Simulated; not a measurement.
# Geometry relaxation, with input and output: Hf₃Si₂ (part 1 of 2)

Hf₃Si₂ (10 atoms in the cell), computed with DFT LDA, scalar-relativistic, plane waves, PAW, no spin polarisation.

The structure derives from a Materials Project entry. It belongs to a series of runs on one base structure; here: cell and atoms relaxed tightly for response. Figures and captions count atoms from 1; the log counts them from 0 in places.

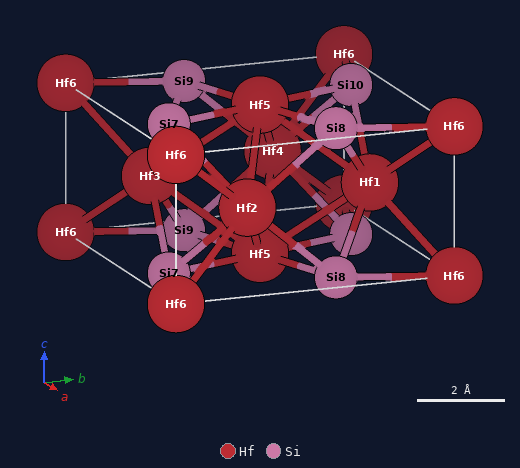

Figure 1. The starting structure (ball-and-stick view of the cell of the calculation, seen slightly off an axis; atoms are numbered from 1 in the order of the input). An atom can appear more than once, as a periodic image.

### Key numbers

```json
{"quantity": "outcome", "value": "converged"}
{"quantity": "space group (tolerance 0.01 Å)", "value": "P4/mbm (127)"}
{"quantity": "electrons treated", "value": "172"}
{"quantity": "free energy", "value": "−95304.6618 eV"}
{"quantity": "Fermi energy", "value": "18.556 eV"}
{"quantity": "gap on the k-point mesh", "value": "none (metallic)"}
{"quantity": "pressure", "value": "0.00 GPa"}
{"quantity": "final volume", "value": "171.31 Å³"}
{"quantity": "largest force (length of the vector) at the end", "value": "under 0.001 eV/Å"}
{"quantity": "final cell", "value": "a = 6.919 Å, b = 6.919 Å, c = 3.579 Å, α = 90.00°, β = 90.00°, γ = 90.00°"}
{"quantity": "hardware", "value": "4 threads of Intel Xeon @ 2.70GHz, 189 GiB of memory available, shared host"}
{"quantity": "wall time", "value": "1.7 min (CPU time 6.5 min)"}
{"quantity": "peak memory", "value": "1.2 GiB"}
```

### Notes

Results for this metal are sensitive to the k-point mesh. Spin–orbit coupling is left out, which matters for Hf.

### Input
```yaml
crystal:
  lattice:
    - [6.9227629828, 0.0, 0.0]
    - [0.0, 6.9227629828, 0.0]
    - [0.0, 0.0, 3.5690173352]
  atoms:
    - { symbol: Hf, position: [0.6742765884, 0.8257234116, 0.5] }
    - { symbol: Hf, position: [0.8257234116, 0.3257234116, 0.5] }
    - { symbol: Hf, position: [0.3257234116, 0.1742765884, 0.5] }
    - { symbol: Hf, position: [0.1742765884, 0.6742765884, 0.5] }
    - { symbol: Hf, position: [0.5, 0.5, 0.0] }
    - { symbol: Hf, position: [0.0, 0.0, 0.0] }
    - { symbol: Si, position: [0.6236534529, 0.1236534529, 0.0] }
    - { symbol: Si, position: [0.8763465471, 0.6236534529, 0.0] }
    - { symbol: Si, position: [0.1236534529, 0.3763465471, 0.0] }
    - { symbol: Si, position: [0.3763465471, 0.8763465471, 0.0] }
basis:
  ecutwfc: 420
kpoints:
  mp_grid: { grid: [6, 6, 10] }
hamiltonian:
  xc: lda
scf:
  occupations: { method: fermi_dirac, width: 0.15 }
output:
  forces: true
  stress: true
  eigenvalues: true
relax:
  adjacent_minimum: "off"
  f_tol: 0.001
  max_steps: 60
  cell: { stress_tol: 0.01 }
```

Launch command:
```bash
dft run input.yaml --threads 4 --pin off --max-ram 12288MiB --backend cpu --events-out ev --progress --plain --runs-dir out
```

### What the program printed
```
band count auto-derived: 106 (N_el = 172.0; filled up to band 86; 104 by the electrons, moments and atoms)
Engine: dft, x86_64-unknown-linux-gnu
Pseudopotentials: kind: paw
Pseudopotential: Hf, paw, valence charge 26, recommended cutoff 420 eV (normal), Hf.paw
Pseudopotential: Si, paw, valence charge 4, recommended cutoff 420 eV (normal), Si.paw
Functional definition: SPW92
  exchange = slater_x
  correlation = pw_c
Crystal: 10 atoms, lattice volume = 171.044 Å³
Basis set: ecut = 420 eV, 3327 PW (Γ)
Bands: 106, of which v1, the nominal top of the filled ones, is band 86 counted from 1 (85 counted from 0)
Symmetry: 16 space group operations
Space group: P4/mbm (ITA 127), of the structure as read, at distance tolerance 5.6e-5 Å
k-points: 60 of 360
Non-local potential: Hf, projectors of the file, l = 0: 3, l = 1: 2, l = 2: 2, l = 3: 3
Non-local potential: Si, projectors of the file, l = 0: 2, l = 1: 2, l = 2: 2
PAW form: soft (Blöchl's): semilocal exchange-correlation on the pseudo side does not see the compensation charge
PAW frozen core: Hf, regenerated for the run's functional, and the local potential with it (the file was generated under x = pbe(κ = 0.804, μ = 0.2195149727645171), c = pbe(β = 0.06672455060314922))
PAW frozen core: Si, regenerated for the run's functional, and the local potential with it (the file was generated under x = pbe(κ = 0.804, μ = 0.2195149727645171), c = pbe(β = 0.06672455060314922))
PAW one-centre angular grid: Hf, 590 points (default); XC on 64 Gauss nodes
PAW one-centre angular grid: Si, 110 points (default); XC on 64 Gauss nodes
Initial density: superposition of atomic densities (neutral atoms: chi_scale 0, normalization atom), corrected by the library's trained network
Initial wavefunctions: pseudopotential atomic-orbital guess
Functional: x = slater, c = lda
SCF iter   1: F=—  HF=-95304.685369 eV  |F-HF|=—  |Δ(HF+E_count)|=         —  Δρ=6.25e-3  dr2=1.20e-1  ethr=1.77e-3  ⟨swp⟩=5.1  Hψ=21241  notcnv=0  defer=11
preconditioner: auto → Kerker (q_TF=auto, 2.731 Å⁻¹)  [metal: Δε(μ)=0.007 eV  Ē_g=16.962 eV  σ=0.150 eV  W_gap=0.01  n_scr=70 (ndim 8)  ℏωp=35.9 eV  f_vac=0.000  D(μ)=6.34/eV (n_scr^D=50)]
SCF iter   2: F=—  HF=-95304.669693 eV  |F-HF|=—  |Δ(HF+E_count)|=   1.57e-2  Δρ=3.74e-3  dr2=3.95e-2  ethr=6.97e-5  ⟨swp⟩=1.1  Hψ=7323  notcnv=0  defer=11
SCF iter   3: F=—  HF=-95304.664905 eV  |F-HF|=—  |Δ(HF+E_count)|=   4.79e-3  Δρ=1.26e-3  dr2=3.97e-3  ethr=2.29e-5  ⟨swp⟩=2.0  Hψ=9975  notcnv=0  defer=11
SCF iter   4: F=—  HF=-95304.661197 eV  |F-HF|=—  |Δ(HF+E_count)|=   3.71e-3  Δρ=5.25e-4  dr2=6.90e-4  ethr=2.31e-6  ⟨swp⟩=2.0  Hψ=11487  notcnv=0  defer=11
SCF iter   5: F=—  HF=-95304.660999 eV  |F-HF|=—  |Δ(HF+E_count)|=   1.99e-4  Δρ=1.07e-4  dr2=6.05e-5  ethr=4.01e-7  ⟨swp⟩=2.0  Hψ=10333  notcnv=0  defer=11
SCF iter   6: F=—  HF=-95304.660981 eV  |F-HF|=—  |Δ(HF+E_count)|=   1.81e-5  Δρ=4.58e-5  dr2=4.78e-6  ethr=3.52e-8  ⟨swp⟩=2.0  Hψ=8363  notcnv=0  defer=16
SCF iter   7: F=—  HF=-95304.660976 eV  |F-HF|=—  |Δ(HF+E_count)|=   4.69e-6  Δρ=3.72e-5  dr2=2.00e-6  ethr=2.78e-9  ⟨swp⟩=2.0  Hψ=11317  notcnv=0  defer=17
SCF iter   8: F=—  HF=-95304.660976 eV  |F-HF|=—  |Δ(HF+E_count)|=   2.58e-7  Δρ=6.84e-6  dr2=1.51e-7  ethr=1.16e-9  ⟨swp⟩=2.0  Hψ=11455  notcnv=0  defer=17
SCF iter   9: F=-95304.660976 eV  HF=-95304.660976 eV  |F-HF|=1.35e-8  |Δ(HF+E_count)|=   2.17e-8  Δρ=2.22e-6  dr2=9.13e-9  ethr=5.81e-11  ⟨swp⟩=7.4  Hψ=23608  notcnv=0
SCF 1 converged in 9 iterations: F = -95304.660976 eV  dr2 = 9.13e-9
  greatest PAW one-centre occupation: 0.998 electrons in one spin orbital (limit 2), on the Hf atom at site 4 (counted from 0), in its partial waves of l = 3
relax step   1: F+E_penalty+E_count = -95304.66097559 eV  Δ(F+E_penalty+E_count) = +0.000e0 eV  max|allowed force component| = 2.285e-2 eV/Å  Δτ_max = 0.0000 Å  P = +0.193 GPa  Ω = 171.044 Å³  (9 SCF iters, dr2 threshold 1.00e-7 eV, accepted)
Crystal: 10 atoms, lattice volume = 171.613 Å³
Basis set: ecut = 420 eV, 3351 PW (Γ)
Initial density: handed on by an earlier stage of this run
Initial wavefunctions: those handed on with the density
iter 1 solved again at ethr=7.99e-7 eV; its pass at ethr=3.10e-3 eV (dr2=1.37e-3 eV) is discarded
SCF iter   1: F=—  HF=-95304.661153 eV  |F-HF|=—  |Δ(HF+E_count)|=         —  Δρ=7.86e-4  dr2=1.41e-3  ethr=7.99e-7  ⟨swp⟩=2.4  Hψ=26524  notcnv=0
preconditioner: auto → Kerker (q_TF=auto, 2.729 Å⁻¹)  [metal: Δε(μ)=0.017 eV  Ē_g=16.920 eV  σ=0.150 eV  W_gap=0.03  n_scr=70 (ndim 8)  ℏωp=35.9 eV  f_vac=0.000  D(μ)=6.31/eV (n_scr^D=50)]
SCF iter   2: F=—  HF=-95304.660884 eV  |F-HF|=—  |Δ(HF+E_count)|=   2.68e-4  Δρ=4.60e-4  dr2=5.88e-4  ethr=7.99e-7  ⟨swp⟩=1.3  Hψ=6404  notcnv=0
SCF iter   3: F=—  HF=-95304.660705 eV  |F-HF|=—  |Δ(HF+E_count)|=   1.80e-4  Δρ=7.64e-5  dr2=1.41e-5  ethr=3.42e-7  ⟨swp⟩=2.0  Hψ=7569  notcnv=0
SCF iter   4: F=—  HF=-95304.660694 eV  |F-HF|=—  |Δ(HF+E_count)|=   1.05e-5  Δρ=4.83e-5  dr2=4.65e-6  ethr=8.18e-9  ⟨swp⟩=2.0  Hψ=11356  notcnv=0
SCF iter   5: F=—  HF=-95304.660692 eV  |F-HF|=—  |Δ(HF+E_count)|=   1.82e-6  Δρ=1.87e-5  dr2=6.06e-7  ethr=2.70e-9  ⟨swp⟩=2.5  Hψ=11600  notcnv=0
SCF iter   6: F=-95304.660692 eV  HF=-95304.660692 eV  |F-HF|=1.32e-7  |Δ(HF+E_count)|=   1.60e-7  Δρ=5.09e-6  dr2=6.55e-8  ethr=3.18e-10  ⟨swp⟩=5.2  Hψ=23887  notcnv=0
SCF 2 converged in 6 iterations: F = -95304.660692 eV  dr2 = 6.55e-8
relax step   2: F+E_penalty+E_count = -95304.66069206 eV  Δ(F+E_penalty+E_count) = +2.835e-4 eV  max|allowed force component| = 2.637e-2 eV/Å  Δτ_max = 0.0062 Å  P = -0.228 GPa  Ω = 171.613 Å³  energy of the carried Pulay correction = -1.408e-4 eV  (6 SCF iters, dr2 threshold 5.46e-7 eV, rejected (line search))
Crystal: 10 atoms, lattice volume = 171.309 Å³
Basis set: ecut = 420 eV, 3335 PW (Γ)
iter 1 solved again at ethr=2.15e-7 eV; its pass at ethr=3.10e-3 eV (dr2=3.69e-4 eV) is discarded
SCF iter   1: F=—  HF=-95304.661828 eV  |F-HF|=—  |Δ(HF+E_count)|=         —  Δρ=4.10e-4  dr2=3.83e-4  ethr=2.15e-7  ⟨swp⟩=2.4  Hψ=25186  notcnv=0
preconditioner: auto → Kerker (q_TF=auto, 2.730 Å⁻¹)  [metal: Δε(μ)=0.027 eV  Ē_g=16.920 eV  σ=0.150 eV  W_gap=0.05  n_scr=70 (ndim 8)  ℏωp=35.9 eV  f_vac=0.000  D(μ)=6.27/eV (n_scr^D=50)]
SCF iter   2: F=—  HF=-95304.661760 eV  |F-HF|=—  |Δ(HF+E_count)|=   6.76e-5  Δρ=2.39e-4  dr2=1.58e-4  ethr=2.15e-7  ⟨swp⟩=1.3  Hψ=6402  notcnv=0
SCF iter   3: F=—  HF=-95304.661708 eV  |F-HF|=—  |Δ(HF+E_count)|=   5.23e-5  Δρ=4.00e-5  dr2=3.90e-6  ethr=9.20e-8  ⟨swp⟩=2.0  Hψ=7575  notcnv=0
SCF iter   4: F=—  HF=-95304.661702 eV  |F-HF|=—  |Δ(HF+E_count)|=   6.35e-6  Δρ=2.44e-5  dr2=1.24e-6  ethr=2.27e-9  ⟨swp⟩=2.1  Hψ=11346  notcnv=0
SCF iter   5: F=—  HF=-95304.661701 eV  |F-HF|=—  |Δ(HF+E_count)|=   5.05e-7  Δρ=9.82e-6  dr2=1.66e-7  ethr=7.23e-10  ⟨swp⟩=2.0  Hψ=8395  notcnv=0
SCF iter   6: F=—  HF=-95304.661701 eV  |F-HF|=—  |Δ(HF+E_count)|=   3.51e-8  Δρ=3.05e-6  dr2=2.11e-8  ethr=9.67e-11  ⟨swp⟩=2.0  Hψ=11458  notcnv=0
SCF iter   7: F=—  HF=-95304.661701 eV  |F-HF|=—  |Δ(HF+E_count)|=   1.61e-8  Δρ=1.42e-6  dr2=4.20e-9  ethr=1.23e-11  ⟨swp⟩=2.0  Hψ=11552  notcnv=0
SCF iter   8: F=—  HF=-95304.661701 eV  |F-HF|=—  |Δ(HF+E_count)|=   1.46e-9  Δρ=4.46e-7  dr2=2.69e-10  ethr=2.44e-12  ⟨swp⟩=2.0  Hψ=11571  notcnv=0
SCF iter   9: F=—  HF=-95304.661701 eV  |F-HF|=—  |Δ(HF+E_count)|=  8.73e-11  Δρ=9.79e-8  dr2=1.99e-11  ethr=1.00e-12  ⟨swp⟩=1.0  Hψ=6360  notcnv=0
SCF iter  10: F=-95304.661701 eV  HF=-95304.661701 eV  |F-HF|=2.91e-11  |Δ(HF+E_count)|=  2.91e-11  Δρ=2.83e-8  dr2=1.38e-12  ethr=1.00e-12  ⟨swp⟩=5.9  Hψ=29113  notcnv=0
SCF 3 converged in 10 iterations: F = -95304.661701 eV  dr2 = 1.38e-12
relax step   3: F+E_penalty+E_count = -95304.66170127 eV  Δ(F+E_penalty+E_count) = -7.257e-4 eV  max|allowed force component| = 3.569e-4 eV/Å  Δτ_max = 0.0029 Å  P = -0.002 GPa  Ω = 171.309 Å³  energy of the carried Pulay correction = -6.557e-5 eV  (10 SCF iters, accepted)
Initial wavefunctions: pseudopotential atomic-orbital guess (no wavefunctions were taken with the density)
iter 1 solved again at ethr=9.89e-8 eV; its pass at ethr=3.10e-3 eV (dr2=1.70e-4 eV) is discarded
SCF iter   1: F=—  HF=-95304.661766 eV  |F-HF|=—  |Δ(HF+E_count)|=         —  Δρ=3.17e-6  dr2=1.72e-9  ethr=9.89e-8  ⟨swp⟩=3.0  Hψ=36348  notcnv=0
eigensolver tolerance schedule: the retry pair's looser diagonalisation over-reported the residual by 98886.28 of it (diagonalisation noise at an unbounded share of the residual, at the tolerance the schedule requests for it); recorded, not acted on — ethr = c·dr2/N_el stays at c = 1.0e-1
preconditioner: auto → Kerker (q_TF=auto, 2.730 Å⁻¹)  [metal: Δε(μ)=0.034 eV  Ē_g=16.920 eV  σ=0.150 eV  W_gap=0.06  n_scr=70 (ndim 8)  ℏωp=35.9 eV  f_vac=0.000  D(μ)=6.27/eV (n_scr^D=50)]
SCF iter   2: F=—  HF=-95304.661764 eV  |F-HF|=—  |Δ(HF+E_count)|=   2.16e-6  Δρ=1.66e-6  dr2=5.79e-10  ethr=1.00e-12  ⟨swp⟩=4.3  Hψ=19912  notcnv=0
SCF iter   3: F=—  HF=-95304.661764 eV  |F-HF|=—  |Δ(HF+E_count)|=   1.09e-9  Δρ=6.67e-7  dr2=1.27e-10  ethr=1.00e-12  ⟨swp⟩=1.0  Hψ=6360  notcnv=0
SCF iter   4: F=—  HF=-95304.661764 eV  |F-HF|=—  |Δ(HF+E_count)|=  1.89e-10  Δρ=1.01e-7  dr2=1.47e-11  ethr=1.00e-12  ⟨swp⟩=1.0  Hψ=6360  notcnv=0
SCF iter   5: F=-95304.661764 eV  HF=-95304.661764 eV  |F-HF|=1.46e-11  |Δ(HF+E_count)|=  2.91e-11  Δρ=2.64e-8  dr2=9.19e-13  ethr=1.00e-12  ⟨swp⟩=7.1  Hψ=32418  notcnv=0
SCF 4 converged in 5 iterations: F = -95304.661764 eV  dr2 = 9.19e-13
relax step   4: F+E_penalty+E_count = -95304.66176401 eV  Δ(F+E_penalty+E_count) = -6.274e-5 eV  max|allowed force component| = 3.507e-4 eV/Å  Δτ_max = 0.0000 Å  P = -0.002 GPa  Ω = 171.309 Å³  stress off target by 1.95e-3 GPa  SCF on the basis re-selected at this cell (its energy is not comparable with the rows above)  (5 SCF iters)
```

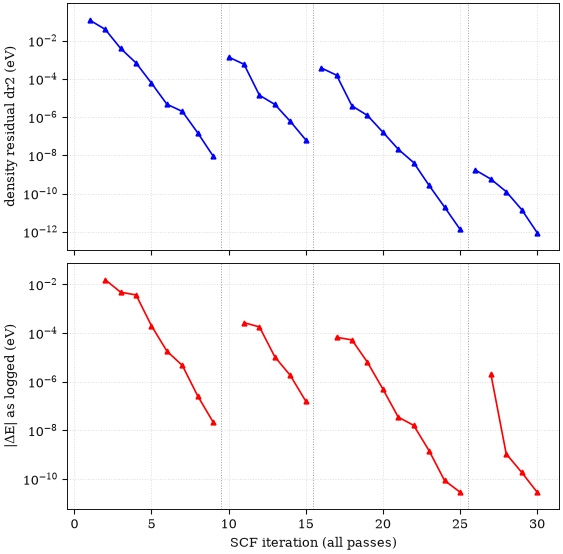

Figure 2. Convergence of the self-consistent field: density residual dr2 and size of the energy change against the SCF iteration. The dotted lines part the SCF passes of the relaxation: geometry steps, rejected trials and re-solves on a re-selected basis. The passes take 9, 6, 10 and 5 iterations.

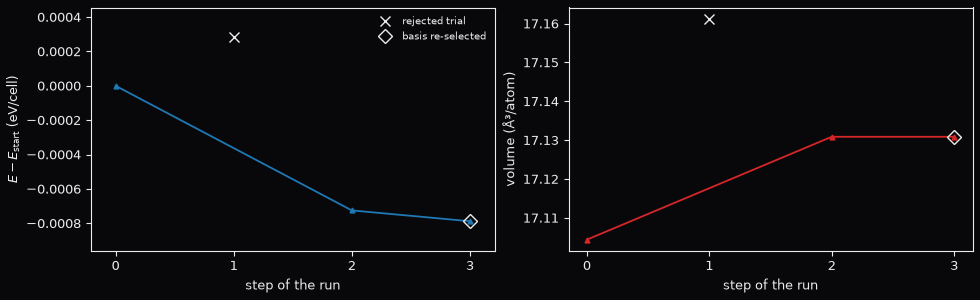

Figure 3. Progress of the relaxation, step by step (the first geometry is step 0 here and step 1 in the log). After 2 geometry steps the energy has fallen by 0.7 meV per cell of the calculation. Largest force component: 0.023 eV/Å at the start, 0.00035 eV/Å at the end. Pressure: 0.19 GPa at the start and 0.00 GPa at the end. The line search rejected the trial step at point 1 (counted from 0) and went back. No atom moves by more than 0.005 Å relative to the cell. The volume changes by +0.2 %, with a = b 6.923 → 6.919 Å (−0.1 %), c 3.569 → 3.579 Å (+0.3 %). The space group stays P4/mbm (No. 127). A last SCF at the same geometry on a re-selected plane-wave basis shifts the energy by −0.1 meV per cell of the calculation. (Atoms are counted from 1 in the order of the input.)

```
basis re-selected at this cell: Δ(F+E_penalty+E_count) = -6.274e-5 eV, ΔP = +0.000 GPa vs the last step (what re-selecting the basis moved, of the pressure what is left beyond the Pulay correction that the steps carried, after the strain that the cell walked since its last selection, with what the two solves' SCF thresholds leave and, on support functions, any second-order correction that the steps lacked; it is no measure of the basis error at this ecutwfc). This SCF's stress stands 1.95e-3 GPa from its target on what of the cell is left free (relax.cell.stress_tol is 1.00e-2 GPa) and its largest allowed force component is 3.51e-4 eV/Å (relax.f_tol is 1.00e-3 eV/Å): within both
SCF converged after 5 iterations
Free energy (F): -95304.661764 eV
Harris-Foulkes:  -95304.661764 eV  (|F-HF|=1.46e-11)
Internal energy: -95304.205651 eV  (E = F + TS)
E sigma→0 (E₀):  -95304.433708 eV
Entropy (-TS):   -0.456113 eV (-45.611 meV/atom)
Fermi energy:    18.555765 eV
```
